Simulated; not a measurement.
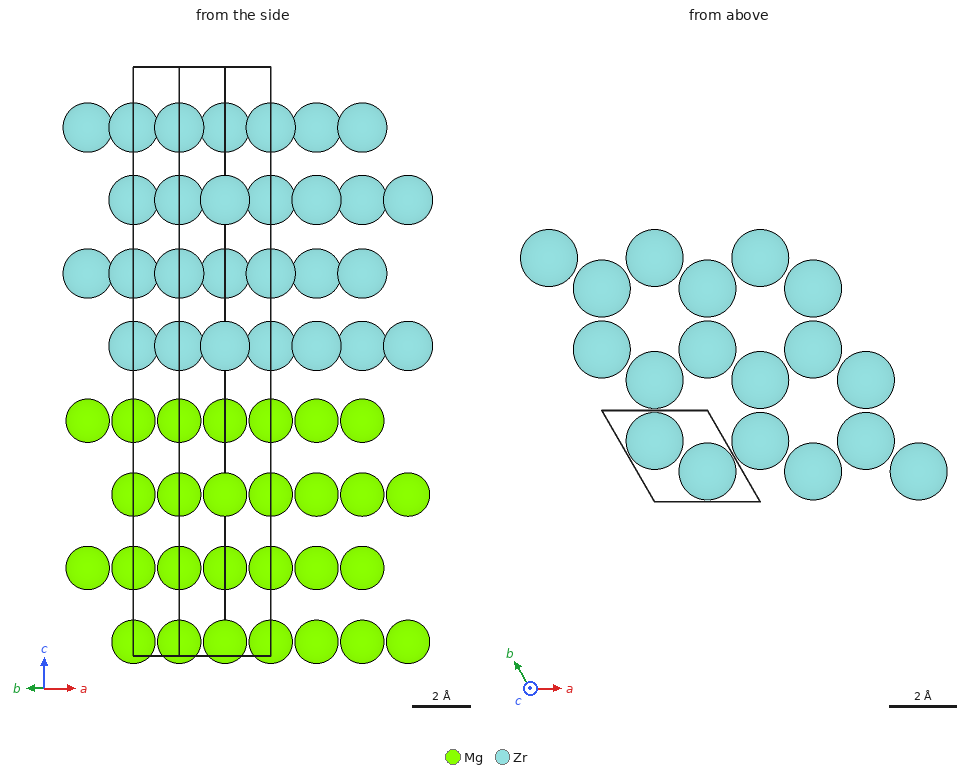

A spheres-only picture of a periodic stack of two materials, seen from the side and from above; the box is the simulation cell in a reduced setting, and 3×3 cells are drawn in the plane (a layer on the cell's face shows at both ends).

Which crystals and which planes make up the interface?

Answer. Mg (0 0 1) (P6_3/mmc, 4 atoms) and Zr (0 0 1) (P6_3/mmc, 4 atoms).

Give the in-plane cell and the period of the stack.

Answer. The in-plane vectors are 3.19 and 3.19 Å long, those of Mg, to which Zr is strained; the stack repeats after 20.5 Å.

The atoms and the stacking vector were relaxed with DFT PBEsol, scalar-relativistic, plane waves, PAW, the in-plane cell held. The two parents, named as they started, are listed structures, not always the stable forms, and thin layers can change their stacking on relaxation.

The PBEsol cell relaxation behind this (8 atoms in its input) took 42 s of wall time on one thread (processor not recorded). The program was a development build.
